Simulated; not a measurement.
# C4H5NS: a spread of methods and bases

How do the results and run time of C4H5NS respond when the settings are drawn wide?

The runs use an electronic-structure code, Gaussian basis; the settings change from run to run.

### Step 1. The geometry

An earlier PBE0-D4 in a triple-zeta def2 set relaxation fixed the geometry.

SMILES `Cc1nccs1`, 11 atoms, charge 0, spin multiplicity 1.

Atoms are counted from 1 here; the program's logs count them from 0.

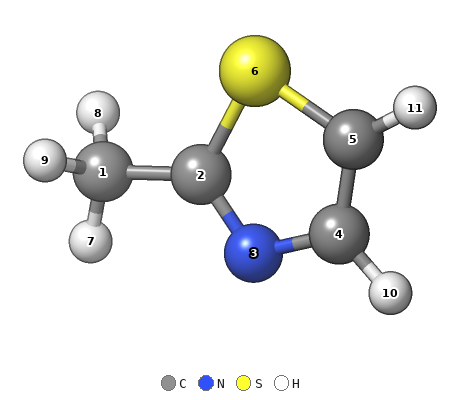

The structure; carbon grey, nitrogen blue, sulfur yellow, hydrogen white; atoms are numbered from 1 in the order of the file.

### Step 2. PBE0-DH/STO-3G

Options: atoms shaken by 0.15 Å.

in.yaml

```yaml
crystal:
  periodic: [false, false, false]
  atoms:
    - {symbol: C, position_ang: [-0.575526, -0.969269, 1.804527]}
    - {symbol: C, position_ang: [-0.055312, -0.371703, 0.504139]}
    - {symbol: N, position_ang: [0.891236, -0.199449, -0.136303]}
    - {symbol: C, position_ang: [1.008194, 0.220868, -1.173038]}
    - {symbol: C, position_ang: [0.027397, 0.983327, -1.589864]}
    - {symbol: S, position_ang: [-1.490937, 0.561532, -0.808459]}
    - {symbol: H, position_ang: [0.123198, -1.303485, 2.060766]}
    - {symbol: H, position_ang: [-1.447561, -1.551561, 1.291605]}
    - {symbol: H, position_ang: [-0.540322, 0.291725, 2.391536]}
    - {symbol: H, position_ang: [2.041178, 0.422554, -1.666538]}
    - {symbol: H, position_ang: [-0.026066, 1.677010, -2.625530]}
basis:
  gaussian: {orbitals: STO-3G}
hamiltonian: {xc: {name: PBE0-DH}}
output: {forces: true}
```

Launch:

```console
$ dft run in.yaml --threads 4 --pin off --events-out ev --progress --plain --max-ram 10444MiB
```

Output, shortened:

```text
Functional definition: PBE0-DH
  name "PBE0-DH"
  cite "Brémond & Adamo, J. Chem. Phys. 135, 024106 (2011) doi:10.1063/1.3604569"
  cite "Perdew, Burke & Ernzerhof, Phys. Rev. Lett. 77, 3865 (1996) doi:10.1103/PhysRevLett.77.3865"
[...]
524 factors; integrals over basis functions are off by at most 3.8e-5 eV
[...]
mean field -16338.31712034 eV, -600.4220796636 hartree, gradient 4.1e-6 eV, S^2 0.000000; 0 other end points of the search recorded, 0 dependent functions left out
10 core orbitals not correlated: weight in the atoms' cores, before any rotation towards them, 1.000 or more for the frozen orbitals, at most 0.000 for the correlated occupied ones
reference -16338.31713196 eV, -600.4220800905 hartree; 16, 16 occupied and 13, 13 virtual orbitals, 524 factors
second order -12.66510185 eV of doubles, -0.00000000 eV of singles
[...]
Total energy: -16339.90026969 eV, -600.4802593290 hartree
Atom 0 at    -0.575526    -0.969269     1.804527 Å, force   -21.111504    17.433468   -10.279216 eV/Å
Atom 1 at    -0.055312    -0.371703     0.504139 Å, force   -14.043784    -0.024912     3.778758 eV/Å
Atom 2 at     0.891236    -0.199449    -0.136303 Å, force     8.798601   -11.744496    19.533109 eV/Å
Atom 3 at     1.008194     0.220868    -1.173038 Å, force    11.043513    11.743202   -24.540491 eV/Å
Atom 4 at     0.027397     0.983327    -1.589864 Å, force    -7.949604     4.013846    -6.824252 eV/Å
Atom 5 at    -1.490937     0.561532    -0.808459 Å, force     3.519099    -0.105521     2.009194 eV/Å
Atom 6 at     0.123198    -1.303485     2.060766 Å, force    21.649833   -12.695267     9.668020 eV/Å
Atom 7 at    -1.447561    -1.551561     1.291605 Å, force     1.207636     1.063869     3.295232 eV/Å
Atom 8 at    -0.540322     0.291725     2.391536 Å, force    -1.786913    -6.062743    -1.354187 eV/Å
Atom 9 at     2.041178     0.422554    -1.666538 Å, force    -1.846965    -0.905112     0.898057 eV/Å
Atom 10 at    -0.026066     1.677010    -2.625530 Å, force     0.520087    -2.716334     3.815776 eV/Å
Dipole moment:    -0.106260    -0.003223     0.142057 e Å
```

Run time: 1 s. Hardware: 4 threads of Intel Xeon Platinum 8559C, shared host.

Largest force 29.361 eV/Å, dipole 0.85 D.

### Step 3. B97M-V/def2-TZVPD

Set apart from the defaults: charge -1, multiplicity 2, atoms shaken by 0.03 Å, density fitting with def2-universal-jkfit.

in.yaml

```yaml
crystal:
  periodic: [false, false, false]
  atoms:
    - {symbol: C, position_ang: [-0.616980, -0.776416, 1.684275]}
    - {symbol: C, position_ang: [-0.168796, -0.181057, 0.396466]}
    - {symbol: N, position_ang: [1.041994, -0.214246, -0.089730]}
    - {symbol: C, position_ang: [1.125688, 0.414947, -1.276250]}
    - {symbol: C, position_ang: [-0.018445, 0.977215, -1.709829]}
    - {symbol: S, position_ang: [-1.261337, 0.720887, -0.660254]}
    - {symbol: H, position_ang: [0.144689, -1.435476, 2.044308]}
    - {symbol: H, position_ang: [-1.541262, -1.352085, 1.610128]}
    - {symbol: H, position_ang: [-0.743081, -0.091485, 2.437338]}
    - {symbol: H, position_ang: [2.092499, 0.437705, -1.738214]}
    - {symbol: H, position_ang: [-0.088879, 1.513448, -2.655953]}
basis:
  gaussian: {orbitals: def2-TZVPD, fitting: {mean_field: def2-universal-jkfit}}
total_charge: -1
magnetization: {spin_polarized: true, initial_magnetization: 1}
hamiltonian: {xc: {name: B97M-V}}
output: {forces: true}
```

Same command.

Output, shortened:

```text
Functional definition: B97M-V
  name "B97M-V"
  cite "Mardirossian & Head-Gordon, J. Chem. Phys. 142, 074111 (2015) doi:10.1063/1.4907719"
  cite "Becke, J. Chem. Phys. 107, 8554 (1997) doi:10.1063/1.475007"
  cite "Vydrov & Van Voorhis, J. Chem. Phys. 133, 244103 (2010) doi:10.1063/1.3521275"
  # Of w^i u^j: cxij and so on, Table III.
[...]
  gx(w, u) = cx00 + cx01*u + cx02*u^2 + (cx10 + cx11*u)*w
  gss(w, u) = css00 + css02*u^2 + css10*w + (css32*w^3 + css42*w^4)*u^2
  gos(w, u) = cos00 + cos01*u + cos03*u^3 + cos10*w + cos32*w^3*u^2
[...]
      + integral(e_c_pw_mod_opposite_spin*gos(b97_w_opposite, b97_u_opposite)) + vv10(b, c)
595 factors; integrals over basis functions are off by at most 4.0e-1 eV
[...]
mean field -16553.38831683 eV, -608.3258003540 hartree, gradient 2.1e-6 eV, S^2 0.753119; 18 other end points of the search recorded, 0 dependent functions left out
[...]
Atom 1 at    -0.168796    -0.181057     0.396466 Å, force    -0.328810     0.798553     0.243164 eV/Å
Atom 2 at     1.041994    -0.214246    -0.089730 Å, force     0.198998    -0.840751     0.493595 eV/Å
Atom 3 at     1.125688     0.414947    -1.276250 Å, force     0.686469    -0.410343     0.605538 eV/Å
Atom 4 at    -0.018445     0.977215    -1.709829 Å, force     1.089509     1.292833    -2.375164 eV/Å
Atom 5 at    -1.261337     0.720887    -0.660254 Å, force    -1.565533    -0.751593     1.277443 eV/Å
Atom 6 at     0.144689    -1.435476     2.044308 Å, force     0.599086    -0.602509     0.076606 eV/Å
Atom 7 at    -1.541262    -1.352085     1.610128 Å, force    -0.231575    -0.043595    -0.193696 eV/Å
Atom 8 at    -0.743081    -0.091485     2.437338 Å, force    -0.496401     1.784896     1.596648 eV/Å
Atom 9 at     2.092499     0.437705    -1.738214 Å, force     0.093414     0.083659    -0.337124 eV/Å
Atom 10 at    -0.088879     1.513448    -2.655953 Å, force    -0.361586    -0.198312     0.489278 eV/Å
Dipole moment:     0.886143    -0.040871     0.225696 e Å
```

Run time: 2.5 min. Hardware: 4 threads of Intel Xeon Platinum 8559C, shared host; peak memory 1.1 GiB.

Largest force 2.915 eV/Å, ⟨S²⟩ 0.753.

### Step 4. B97M-V/aug-cc-pVTZ

Options: charge +1, multiplicity 2, restricted open-shell orbitals, a point charge of -1.00 e beside it, the search for lower states set to full.

in.yaml

```yaml
crystal:
  periodic: [false, false, false]
  atoms:
    - {symbol: C, position_ang: [-0.613622, -0.794757, 1.672829]}
    - {symbol: C, position_ang: [-0.172518, -0.188739, 0.388508]}
    - {symbol: N, position_ang: [1.042774, -0.239164, -0.063708]}
    - {symbol: C, position_ang: [1.156691, 0.417689, -1.253778]}
    - {symbol: C, position_ang: [0.016897, 0.982391, -1.730124]}
    - {symbol: S, position_ang: [-1.260889, 0.678150, -0.639409]}
    - {symbol: H, position_ang: [0.186578, -1.431052, 2.048879]}
    - {symbol: H, position_ang: [-1.517003, -1.394633, 1.546705]}
    - {symbol: H, position_ang: [-0.825859, -0.025710, 2.420087]}
    - {symbol: H, position_ang: [2.117966, 0.455214, -1.748938]}
    - {symbol: H, position_ang: [-0.131016, 1.540610, -2.641061]}
basis:
  gaussian: {orbitals: aug-cc-pVTZ, point_charges: [{charge: -1.00, position_ang: [5.639, -0.124, -0.147]}]}
total_charge: 1
magnetization: {spin_polarized: false, initial_magnetization: 1}
hamiltonian: {xc: {name: B97M-V}}
scf: {lower_state_search: full}
output: {forces: true}
```

The command is unchanged.

Output, shortened:

```text
Functional definition: B97M-V
  name "B97M-V"
  cite "Mardirossian & Head-Gordon, J. Chem. Phys. 142, 074111 (2015) doi:10.1063/1.4907719"
  cite "Becke, J. Chem. Phys. 107, 8554 (1997) doi:10.1063/1.475007"
  cite "Vydrov & Van Voorhis, J. Chem. Phys. 133, 244103 (2010) doi:10.1063/1.3521275"
  # Of w^i u^j: cxij and so on, Table III.
[...]
  gx(w, u) = cx00 + cx01*u + cx02*u^2 + (cx10 + cx11*u)*w
  gss(w, u) = css00 + css02*u^2 + css10*w + (css32*w^3 + css42*w^4)*u^2
  gos(w, u) = cos00 + cos01*u + cos03*u^3 + cos10*w + cos32*w^3*u^2
[...]
      + integral(e_c_pw_mod_opposite_spin*gos(b97_w_opposite, b97_u_opposite)) + vv10(b, c)
1650 factors; their error is unknown
[...]
mean field -16547.95534216 eV, -608.1261422172 hartree, gradient 2.3e-5 eV, S^2 0.750000; 11 other end points of the search recorded, 0 dependent functions left out
[...]
Atom 1 at    -0.172518    -0.188739     0.388508 Å, force     0.135188    -0.700854     1.366255 eV/Å
Atom 2 at     1.042774    -0.239164    -0.063708 Å, force     1.199373     0.362712    -1.259991 eV/Å
Atom 3 at     1.156691     0.417689    -1.253778 Å, force     2.661485    -1.872512     2.122703 eV/Å
Atom 4 at     0.016897     0.982391    -1.730124 Å, force    -3.023051     0.891961    -0.213714 eV/Å
Atom 5 at    -1.260889     0.678150    -0.639409 Å, force    -0.986744     1.081063    -1.409438 eV/Å
Atom 6 at     0.186578    -1.431052     2.048879 Å, force    -0.110803     0.221191    -0.083784 eV/Å
Atom 7 at    -1.517003    -1.394633     1.546705 Å, force     0.010406     0.241604    -0.029372 eV/Å
Atom 8 at    -0.825859    -0.025710     2.420087 Å, force    -0.053176     0.014922    -0.154683 eV/Å
Atom 9 at     2.117966     0.455214    -1.748938 Å, force     0.013377    -0.058331     0.206470 eV/Å
Atom 10 at    -0.131016     1.540610    -2.641061 Å, force     0.047813    -0.083694     0.144833 eV/Å
Dipole moment:     0.228911     0.154019    -0.281409 e Å
```

Run time: 84 s. Hardware: 4 threads of Intel Xeon Platinum 8559C, shared host; peak memory 2.6 GiB.

Largest force 3.885 eV/Å.

### Step 5. r2SCANh/def2-TZVPP

Set apart from the defaults: multiplicity 3.

Edit in.yaml of step 4 so:

```diff
@@ -15,7 +15,4 @@
 basis:
-  gaussian: {orbitals: aug-cc-pVTZ, point_charges: [{charge: -1.00, position_ang: [5.639, -0.124, -0.147]}]}
-total_charge: 1
-magnetization: {spin_polarized: false, initial_magnetization: 1}
-hamiltonian: {xc: {name: B97M-V}}
-scf: {lower_state_search: full}
-output: {forces: true}
+  gaussian: {orbitals: def2-TZVPP}
+magnetization: {spin_polarized: true, initial_magnetization: 2}
+hamiltonian: {xc: {name: r2SCANh}}
```

Launched as before.

Output, shortened:

```text
Functional definition: r2SCANh
  name "r2SCANh"
  cite "Bursch, Neugebauer, Ehlert & Grimme, J. Chem. Phys. 156, 134105 (2022) doi:10.1063/5.0086040"
  cite "Furness, Kaplan, Ning, Perdew & Sun, J. Phys. Chem. Lett. 11, 8208 (2020) doi:10.1021/acs.jpclett.0c02405"
  cite "Furness, Kaplan, Ning, Perdew & Sun, J. Phys. Chem. Lett. 11, 9248 (2020) doi:10.1021/acs.jpclett.0c03077"
  parent r2scan
[...]
1454 factors; their error is unknown
[...]
mean field -16549.24825201 eV, -608.1736557781 hartree, gradient 3.6e-5 eV, S^2 2.038160; 0 other end points of the search recorded, 0 dependent functions left out
reference -16549.24826451 eV, -608.1736562375 hartree; 27, 25 occupied and 240, 242 virtual orbitals, 1454 factors
Total energy: -16549.24826451 eV, -608.1736562375 hartree
```

Run time: 7 s. Hardware: 4 threads of Intel Xeon Platinum 8559C, shared host; peak memory 1 GiB.

⟨S²⟩ 2.038.

### Step 6. PBEsol/def2-mTZVP

Set apart from the defaults: the search for lower states set to light.

Edit in.yaml of step 5 so:

```diff
@@ -15,4 +15,4 @@
 basis:
-  gaussian: {orbitals: def2-TZVPP}
-magnetization: {spin_polarized: true, initial_magnetization: 2}
-hamiltonian: {xc: {name: r2SCANh}}
+  gaussian: {orbitals: def2-mTZVP}
+hamiltonian: {xc: {name: PBEsol}}
+scf: {lower_state_search: light}
```

The command is unchanged.

Output:

```text
Functional definition: PBEsol
  name "PBEsol"
  cite "Perdew et al., Phys. Rev. Lett. 100, 136406 (2008) doi:10.1103/PhysRevLett.100.136406"
  cite "Perdew, Burke & Ernzerhof, Phys. Rev. Lett. 77, 3865 (1996) doi:10.1103/PhysRevLett.77.3865"
  parent pbesol
  exchange = pbesol_x
  correlation = pbesol_c
1320 factors; their error is unknown
mean field evaluation 1: about -16482.8914 eV, gradient 9.3e1 eV
mean field evaluation 2: about -16365.0922 eV, gradient 2.1e2 eV
mean field evaluation 4: about -16501.7306 eV, gradient 3.2e1 eV
mean field evaluation 8: about -16503.9235 eV, gradient 5.8e-1 eV
mean field evaluation 16: about -16503.8691 eV, gradient 1.5e-3 eV
mean field -16503.86905894 eV, -606.5060011920 hartree, gradient 6.3e-5 eV, S^2 0.000000; 0 other end points of the search recorded, 0 dependent functions left out
reference -16503.86909948 eV, -606.5060026816 hartree; 26, 26 occupied and 106, 106 virtual orbitals, 1320 factors
Total energy: -16503.86909948 eV, -606.5060026816 hartree
```

Run time: 0.8 s. Hardware: 4 threads of Intel Xeon Platinum 8559C, shared host.

[end of part 1 of 2]
